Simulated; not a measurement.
# C2H5BGaN: single points with varied inputs, part 2 of 2

Gaussian basis; the settings change from run to run. Earlier steps stand in the parts before.

### Step 7. RPA/def2-SVPD

Set apart from the defaults: the search for lower states set to full.

Contents of in.yaml:

```yaml
crystal:
  periodic: [false, false, false]
  atoms:
    - {symbol: N, position_ang: [0.692397, -0.033522, 2.493125]}
    - {symbol: C, position_ang: [0.590222, -0.600589, 1.496948]}
    - {symbol: C, position_ang: [0.424448, -1.228679, 0.201947]}
    - {symbol: B, position_ang: [-0.168285, -0.283331, -0.914124]}
    - {symbol: Ga, position_ang: [-0.665015, 1.706654, -0.557018]}
    - {symbol: H, position_ang: [-0.220474, -2.113032, 0.293363]}
    - {symbol: H, position_ang: [1.387770, -1.622385, -0.149768]}
    - {symbol: H, position_ang: [-0.306696, -0.809320, -1.983715]}
    - {symbol: H, position_ang: [-2.110118, 2.121232, -0.097755]}
    - {symbol: H, position_ang: [0.375761, 2.862973, -0.783001]}
basis:
  gaussian: {orbitals: def2-SVPD}
hamiltonian: {xc: {name: PBE0}}
correlation: {method: rpa}
scf: {lower_state_search: full}
```

Started as:

```bash
$ dft run in.yaml --threads 4 --pin off --events-out ev --progress --plain --max-ram 10444MiB
```

The program printed, cut to the lines that bear on the results:

```text
Functional definition: PBE0
  name "PBE0"
  cite "Adamo & Barone, J. Chem. Phys. 110, 6158 (1999) doi:10.1063/1.478522"
  cite "Perdew, Burke & Ernzerhof, Phys. Rev. Lett. 77, 3865 (1996) doi:10.1103/PhysRevLett.77.3865"
  parent pbe
[...]
1560 factors; integrals over basis functions are off by at most 1.2e-3 eV
[...]
mean field -56675.96788666 eV, -2082.8034034838 hartree, gradient 4.9e-6 eV, S^2 0.000000; 0 other end points of the search recorded, 0 dependent functions left out
13 core orbitals not correlated: weight in the atoms' cores, before any rotation towards them, 1.000 or more for the frozen orbitals, at most 0.000 for the correlated occupied ones
reference -56615.72780306 eV, -2080.5896212437 hartree; 17, 17 occupied and 128, 128 virtual orbitals, 1560 factors
Total energy: -56644.26780611 eV, -2081.6384470107 hartree
```

Wall time 1.4 s (4 threads of AMD EPYC 9R45, shared host); peak memory 0.44 GiB.

### Step 8. BLYP/def2-mTZVPP

Set apart from the defaults: multiplicity 3, atoms shaken by 0.15 Å, finite nuclei, D4 dispersion.

Contents of in.yaml:

```yaml
crystal:
  periodic: [false, false, false]
  atoms:
    - {symbol: N, position_ang: [0.714425, 0.303229, 2.335282]}
    - {symbol: C, position_ang: [0.337173, -0.640209, 1.622198]}
    - {symbol: C, position_ang: [0.445974, -1.243142, 0.011276]}
    - {symbol: B, position_ang: [-0.233264, -0.149009, -0.872885]}
    - {symbol: Ga, position_ang: [-0.809598, 1.607783, -0.479255]}
    - {symbol: H, position_ang: [-0.460551, -2.218225, 0.215876]}
    - {symbol: H, position_ang: [1.402391, -1.374778, -0.140337]}
    - {symbol: H, position_ang: [-0.367963, -0.909638, -2.035029]}
    - {symbol: H, position_ang: [-2.243791, 1.866421, -0.041549]}
    - {symbol: H, position_ang: [0.303936, 3.028570, -0.768031]}
basis:
  gaussian: {orbitals: def2-mTZVPP, nuclear_model: gaussian}
magnetization: {spin_polarized: true, initial_magnetization: 2}
hamiltonian: {xc: {name: BLYP}, dispersion: d4}
output: {forces: true}
```

The command is unchanged.

The program printed, cut to the lines that bear on the results:

```text
Functional definition: BLYP
  name "BLYP"
  cite "Becke, Phys. Rev. A 38, 3098 (1988) doi:10.1103/PhysRevA.38.3098"
  cite "Lee, Yang & Parr, Phys. Rev. B 37, 785 (1988) doi:10.1103/PhysRevB.37.785"
[...]
1361 factors; their error is unknown
[...]
mean field -56693.01373186 eV, -2083.4298267408 hartree, gradient 4.6e-5 eV, S^2 2.007771; 6 other end points of the search recorded, 0 dependent functions left out
[...]
reference -56693.01411960 eV, -2083.4298409901 hartree; 31, 29 occupied and 111, 113 virtual orbitals, 1361 factors
Total energy: -56693.51434863 eV, -2083.4482240679 hartree
Atom 0 at     0.714425     0.303229     2.335282 Å, force    -2.136583    -4.377283    -2.861007 eV/Å
Atom 1 at     0.337173    -0.640209     1.622198 Å, force     2.818365     4.073990     0.609264 eV/Å
Atom 2 at     0.445974    -1.243142     0.011276 Å, force    -8.743132     0.538757     4.604992 eV/Å
Atom 3 at    -0.233264    -0.149009    -0.872885 Å, force     1.435663    -4.993306    -2.102948 eV/Å
Atom 4 at    -0.809598     1.607783    -0.479255 Å, force     0.464963     3.484892    -0.099672 eV/Å
Atom 5 at    -0.460551    -2.218225     0.215876 Å, force     2.979893     1.860234    -1.047387 eV/Å
Atom 6 at     1.402391    -1.374778    -0.140337 Å, force     5.141269    -1.680839    -0.510255 eV/Å
Atom 7 at    -0.367963    -0.909638    -2.035029 Å, force    -0.451780     1.917540     0.859914 eV/Å
Atom 8 at    -2.243791     1.866421    -0.041549 Å, force    -0.833459     0.226649     0.392846 eV/Å
Atom 9 at     0.303936     3.028570    -0.768031 Å, force    -0.675199    -1.050633     0.154253 eV/Å
Dipole moment:    -0.215952    -0.107561    -0.529185 e Å
```

It took 2 s on 4 threads of AMD EPYC 9R45, shared host; peak memory 0.28 GiB.

Largest force 9.896 eV/Å, dipole 2.79 D, ⟨S²⟩ 2.008.

### Step 9. B2GP-PLYP/pcseg-2

Options: atoms shaken by 0.03 Å, finite nuclei, high accuracy.

Contents of in.yaml:

```yaml
crystal:
  periodic: [false, false, false]
  atoms:
    - {symbol: N, position_ang: [0.693643, -0.016541, 2.483377]}
    - {symbol: C, position_ang: [0.613397, -0.600845, 1.509342]}
    - {symbol: C, position_ang: [0.390392, -1.240798, 0.189345]}
    - {symbol: B, position_ang: [-0.150279, -0.282461, -0.934370]}
    - {symbol: Ga, position_ang: [-0.649525, 1.709795, -0.586775]}
    - {symbol: H, position_ang: [-0.206394, -2.135911, 0.327499]}
    - {symbol: H, position_ang: [1.407208, -1.614024, -0.113250]}
    - {symbol: H, position_ang: [-0.263885, -0.762954, -2.004816]}
    - {symbol: H, position_ang: [-2.099871, 2.116592, -0.085473]}
    - {symbol: H, position_ang: [0.439393, 2.918236, -0.791759]}
basis:
  gaussian: {orbitals: pcseg-2, nuclear_model: gaussian}
hamiltonian: {xc: {name: B2GP-PLYP}}
accuracy: high
```

Same command.

The program printed, cut to the lines that bear on the results:

```text
Functional definition: B2GP-PLYP
  name "B2GP-PLYP"
  cite "Karton, Tarnopolsky, Lamère, Schatz & Martin, J. Phys. Chem. A 112, 12868 (2008) doi:10.1021/jp801805p"
  cite "Becke, Phys. Rev. A 38, 3098 (1988) doi:10.1103/PhysRevA.38.3098"
  cite "Lee, Yang & Parr, Phys. Rev. B 37, 785 (1988) doi:10.1103/PhysRevB.37.785"
[...]
4105 factors; integrals over basis functions are off by at most 2.3e-8 eV
[...]
mean field -56672.03774096 eV, -2082.6589732934 hartree, gradient 3.8e-8 eV, S^2 0.000000; 0 other end points of the search recorded, 0 dependent functions left out
13 core orbitals not correlated: weight in the atoms' cores, before any rotation towards them, 1.000 or more for the frozen orbitals, at most 0.000 for the correlated occupied ones
reference -56672.03776345 eV, -2082.6589741198 hartree; 17, 17 occupied and 203, 203 virtual orbitals, 4105 factors
second order -23.75597727 eV of doubles, -0.00000000 eV of singles
Total energy: -56680.58991526 eV, -2082.9732599022 hartree
```

Wall time 6 s (4 threads of AMD EPYC 9R45, shared host); peak memory 1.6 GiB.

### Step 10. B97M-V/def2-mTZVP

This run has atoms shaken by 0.03 Å.

Contents of in.yaml:

```yaml
crystal:
  periodic: [false, false, false]
  atoms:
    - {symbol: N, position_ang: [0.712995, -0.011639, 2.489556]}
    - {symbol: C, position_ang: [0.564347, -0.640199, 1.526096]}
    - {symbol: C, position_ang: [0.455614, -1.208120, 0.159194]}
    - {symbol: B, position_ang: [-0.171124, -0.313430, -0.903989]}
    - {symbol: Ga, position_ang: [-0.630759, 1.751431, -0.587735]}
    - {symbol: H, position_ang: [-0.253691, -2.083708, 0.314921]}
    - {symbol: H, position_ang: [1.397746, -1.644631, -0.140025]}
    - {symbol: H, position_ang: [-0.323003, -0.788950, -2.028423]}
    - {symbol: H, position_ang: [-2.138035, 2.119868, -0.096641]}
    - {symbol: H, position_ang: [0.359512, 2.899394, -0.798678]}
basis:
  gaussian: {orbitals: def2-mTZVP}
hamiltonian: {xc: {name: B97M-V}}
output: {forces: true}
```

Launched as before.

The program printed, cut to the lines that bear on the results:

```text
Functional definition: B97M-V
  name "B97M-V"
  cite "Mardirossian & Head-Gordon, J. Chem. Phys. 142, 074111 (2015) doi:10.1063/1.4907719"
  cite "Becke, J. Chem. Phys. 107, 8554 (1997) doi:10.1063/1.475007"
  cite "Vydrov & Van Voorhis, J. Chem. Phys. 133, 244103 (2010) doi:10.1063/1.3521275"
  # Of w^i u^j: cxij and so on, Table III.
[...]
  gx(w, u) = cx00 + cx01*u + cx02*u^2 + (cx10 + cx11*u)*w
  gss(w, u) = css00 + css02*u^2 + css10*w + (css32*w^3 + css42*w^4)*u^2
  gos(w, u) = cos00 + cos01*u + cos03*u^3 + cos10*w + cos32*w^3*u^2
[...]
      + integral(e_c_pw_mod_opposite_spin*gos(b97_w_opposite, b97_u_opposite)) + vv10(b, c)
1275 factors; their error is unknown
[...]
mean field -56689.11067999 eV, -2083.2863922303 hartree, gradient 2.6e-5 eV, S^2 0.000000; 0 other end points of the search recorded, 0 dependent functions left out
[...]
Atom 0 at     0.712995    -0.011639     2.489556 Å, force    -0.267635    -0.575697    -0.323163 eV/Å
Atom 1 at     0.564347    -0.640199     1.526096 Å, force     0.653559     0.786438    -0.806314 eV/Å
Atom 2 at     0.455614    -1.208120     0.159194 Å, force    -1.229775    -1.343646     2.462530 eV/Å
Atom 3 at    -0.171124    -0.313430    -0.903989 Å, force    -0.224924     1.308508    -1.332628 eV/Å
Atom 4 at    -0.630759     1.751431    -0.587735 Å, force    -0.962858    -1.043773     0.345114 eV/Å
Atom 5 at    -0.253691    -2.083708     0.314921 Å, force     0.767325     0.544201    -0.581267 eV/Å
Atom 6 at     1.397746    -1.644631    -0.140025 Å, force     0.272841    -0.220485    -0.116662 eV/Å
Atom 7 at    -0.323003    -0.788950    -2.028423 Å, force     0.076443     0.042631     0.663959 eV/Å
Atom 8 at    -2.138035     2.119868    -0.096641 Å, force     0.466501    -0.024009    -0.178111 eV/Å
Atom 9 at     0.359512     2.899394    -0.798678 Å, force     0.448522     0.525832    -0.133458 eV/Å
Dipole moment:     0.026139    -0.511550    -0.674452 e Å
```

Run time: 1.7 s. Hardware: 4 threads of AMD EPYC 9R45, shared host; peak memory 0.25 GiB.

Largest force 3.063 eV/Å, dipole 4.07 D.

### Step 11. All runs side by side

```csv
level,charge,multiplicity,geometry,functions,energy (eV),time
B3LYP5/x2c-TZVPPall,0,1,relaxed,242,-57214.395,1.6 s
CAM-B3LYP/6-31G,0,1,relaxed,75,-56687.954,0.35 s
RPBE/def2-SVPD,0,1,relaxed,158,-56686.501,0.65 s
wB97X/def2-SVPD,0,1,relaxed,158,-57099.620,7.5 s
CAM-B3LYP/aug-pcseg-2,0,1,relaxed,358,-56701.883,3 s
RPA/def2-SVPD,0,1,relaxed,158,-56644.268,1.4 s
BLYP/def2-mTZVPP,0,3,shaken,142,-56693.514,2 s
B2GP-PLYP/pcseg-2,0,1,shaken,233,-56680.590,6 s
B97M-V/def2-mTZVP,0,1,shaken,127,-56689.111,1.7 s
```

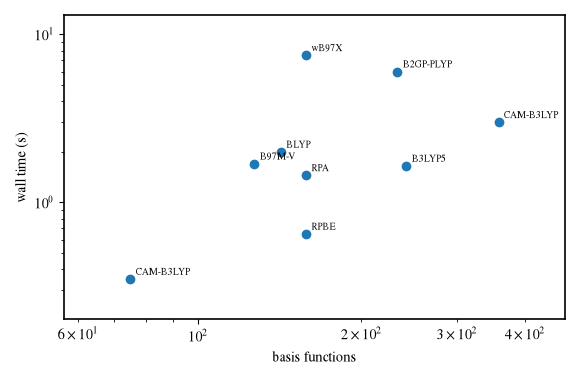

Wall time against the number of basis functions (shared host).

### Step 12. What came out

The summary covers parts 1 to 2.

```
                                         quantity                    value
                                             runs                        9
                                         quickest  CAM-B3LYP/6-31G, 0.35 s
                                          slowest   wB97X/def2-SVPD, 7.5 s
spread of total energies, same state and geometry                 570.1 eV
                  dipole, same state and geometry           3.95 to 4.24 D
```

What this shows: Run time spans a factor of 21, from CAM-B3LYP/6-31G to wB97X/def2-SVPD. The jobs differ in tasks and options as well as level. The totals spread over 570 eV; they can't be compared across methods or bases. Some of these runs are scalar-relativistic and others not, which shifts the totals of all-electron atoms past neon by several eV an atom and more; core potentials, where a basis has them, take the core out of the total altogether. At the PBE0-D4/def2-TZVP geometry and in the same state, the sound runs without point charges leave forces up to 2.91 eV/Å (RPBE/def2-SVPD), against 3.1 eV/Å where the atoms were moved. At that geometry and state the dipole changes by 7 % between the lowest and highest value.
